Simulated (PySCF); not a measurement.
# BHLYP/def2-TZVPPD run of SiO (SMILES O=[Si])

What is the vertical ionisation energy of SiO at BHLYP/def2-TZVPPD? 

The calculation is run with PySCF 2.14.0.

5 further runs of the same task are left out: 5 set aside as unsound or not needed.

**Experimental background.**

The adiabatic ionisation energy of gaseous SiO is estimated as $11.59 \pm 0.01$ eV from 1+1 REMPI of a laser-ablated plume in a Paul trap, allowing for a lowering of the threshold by the trap field of at most about 17 meV [1]. An earlier photoelectron value, quoted in the same work, is $11.61 \pm 0.01$ eV [1]. The two agree within their uncertainties, though the photoelectron value is reported to disagree with an earlier fit to a Rydberg series [1].

The $A\,^1\Pi \leftarrow X\,^1\Sigma^+$ absorption of SiO in solid neon is a vibrational progression that starts at about 235 nm at 6 K [2] and extends to shorter wavelengths. A very weak progression from laser-vaporised $\mathrm{Mg_2SiO_4}$, also in neon, originates at 234 nm at 6.3 K [3]. In the gas, REMPI places the (5,0) band at 213.977 nm and the (6,0) band at 210.47 nm [1]. These are origins and single vibronic bands, not vertical excitation energies.

The Si–O stretching fundamental in solid neon lies at 1228 $\mathrm{cm^{-1}}$ at 6.3 K [3]; a second study, at 6.5 K, finds 1228.5 $\mathrm{cm^{-1}}$ in one experiment and 1228.0 $\mathrm{cm^{-1}}$ in the others [4]. Anharmonicity puts the harmonic wavenumber of the free molecule roughly 12 $\mathrm{cm^{-1}}$ above its fundamental.

Sources

[1] "IP determination and 1+1 REMPI spectrum of SiO at 210-220 nm with implications for SiO$^{+}$ ion trap loading" (2017, arXiv:1710.08905)
[2] "Formation of silicon oxide grains at low temperature" (2013, arXiv:1312.5517)
[3] "Cold condensation of dust in the ISM" (2015, arXiv:1502.00388)
[4] "Separate silicate and carbonaceous solids formed from mixed atomic and molecular species diffusing in neon ice" (2020, arXiv:2002.10728)

This is context; the session makes no direct comparison.

## Step 1: The system as given

The species is SiO (2 atoms), meant as a singlet with charge 0. SMILES: `O=[Si]`. The coordinates come from a PBE0-D4/def2-TZVP relaxation.

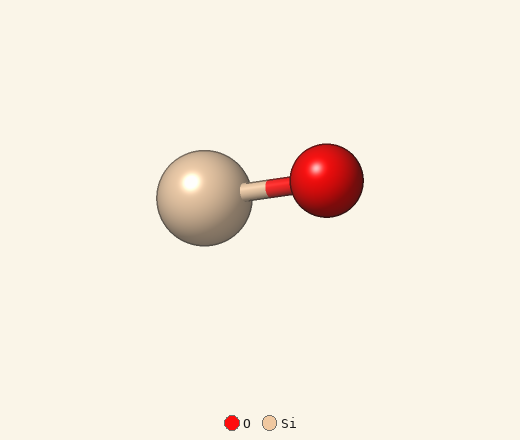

The structure, seen from a chosen angle (oxygen red, silicon light orange).

## Step 2: A single-point energy at BHLYP/def2-TZVPPD

Contents of input.py:

```python
from pyscf import gto, dft

mol = gto.M(
    atom='O -0.640700 0.231500 -0.324000; Si 0.640700 -0.231500 0.324000',
    charge=0,
    basis='def2-tzvppd',
    max_memory=1860,
    verbose=3,
)

mf = dft.RKS(mol, xc='bhandhlyp')
mf.conv_tol = 1e-10
mf.grids.level = 5
mf.kernel()
if not mf.converged:
    mf = mf.newton().run(mf.mo_coeff, mf.mo_occ)

e_tot = mf.e_tot
print('E(%s) = %.9f' % ('BHLYP', e_tot))
```

The run is started by

```bash
$ OMP_NUM_THREADS=1 python input.py
```

Output:

```text
converged SCF energy = -364.727587851026
E(BHLYP) = -364.727587851
```

It took 5.7 s on 1 thread of Arm Neoverse V1, shared host; peak memory 0.4 GiB.

## Step 3: The doublet cation at the same level

Contents of input.xyz:

```xyz
2
OSi
O     -0.640700     0.231500    -0.324000
Si     0.640700    -0.231500     0.324000
```

Contents of input.py:

```python
from pyscf import gto, dft

mol = gto.M(
    atom='input.xyz',
    charge=1,
    verbose=4,
    max_memory=1860,
    basis='def2-tzvppd',
    spin=1,
)

mf = dft.UKS(mol, xc='bhandhlyp')
mf.grids.level = 5
mf.conv_tol = 1e-10
mf.kernel()
if not mf.converged:
    mf = mf.newton().run(mf.mo_coeff, mf.mo_occ)

etot = mf.e_tot
print('E(%s) = %.9f' % ('BHLYP', etot))
```

The run is started by

```bash
$ OMP_NUM_THREADS=1 python input.py
```

Output:

```text
PySCF version 2.14.0

[INPUT] num. atoms = 2
[INPUT] num. electrons = 21
[INPUT] charge = 1
[INPUT] spin (= nelec alpha-beta = 2S) = 1
[INPUT] symmetry False subgroup None
[INPUT] Mole.unit = angstrom
[INPUT] Symbol           X                Y                Z      unit          X                Y                Z       unit  Magmom
[INPUT]  1 O     -0.640700000000   0.231500000000  -0.324000000000 AA   -1.210747528009   0.437471597837  -0.612271264359 Bohr   0.0
[INPUT]  2 Si     0.640700000000  -0.231500000000   0.324000000000 AA    1.210747528009  -0.437471597837   0.612271264359 Bohr   0.0

nuclear repulsion = 39.2833323697854
number of shells = 30
number of NR pGTOs = 124
number of NR cGTOs = 88
basis = def2-tzvppd
ecp = {}

******** <class 'pyscf.dft.uks.UKS'> ********
method = UKS
initial guess = minao
damping factor = 0
level_shift factor = 0
DIIS = <class 'pyscf.scf.diis.CDIIS'>
diis_start_cycle = 1
diis_space = 8
diis_damp = 0
SCF conv_tol = 1e-10
SCF conv_tol_grad = None
SCF max_cycles = 50
direct_scf = True
direct_scf_tol = 1e-13
number electrons alpha = 11  beta = 10
XC library pyscf.dft.libxc version 7.0.0
    S. Lehtola, C. Steigemann, M. J.T. Oliveira, and M. A.L. Marques.,  SoftwareX 7, 1–5 (2018)
XC functionals = bhandhlyp
    Defined through Gaussian implementation.
radial grids:
    Treutler-Ahlrichs [JCP 102, 346 (1995); DOI:10.1063/1.469408] (M4) radial grids
[... 13 lines left out ...]
WARN: HOMO -0.334417064493103 >= LUMO -0.334417064493117
[... 58 lines left out ...]
converged SCF energy = -364.308617040226  <S^2> = 0.77024566  2S+1 = 2.0201442
E(BHLYP) = -364.308617040
```

It took 13 s on 1 thread of Arm Neoverse V1, shared host; peak memory 0.41 GiB.

## Step 4: Results

Level: BHLYP/def2-TZVPPD.

| quantity | value |
| --- | --- |
| singlet SiO: total energy | -364.72759 Eh |
| singlet SiO: dipole moment | 3.46 D |
| singlet SiO: HOMO energy | -10.07 eV |
| singlet SiO: LUMO energy | -1.16 eV |
| singlet SiO: HOMO–LUMO gap | 8.91 eV |
| doublet cation: total energy | -364.30862 Eh |
| doublet cation: HOMO energy (highest over α and β) | -19.44 eV |
| doublet cation: LUMO energy (lowest over α and β) | -12.67 eV |
| doublet cation: ⟨S²⟩ | 0.770 |
| vertical ionisation energy (to the doublet cation) | 11.401 eV |

In words: Removing an electron at fixed nuclei costs 11.40 eV (263 kcal/mol). The negative HOMO energy of the first species, 10.07 eV, lies 1.33 eV below that difference.
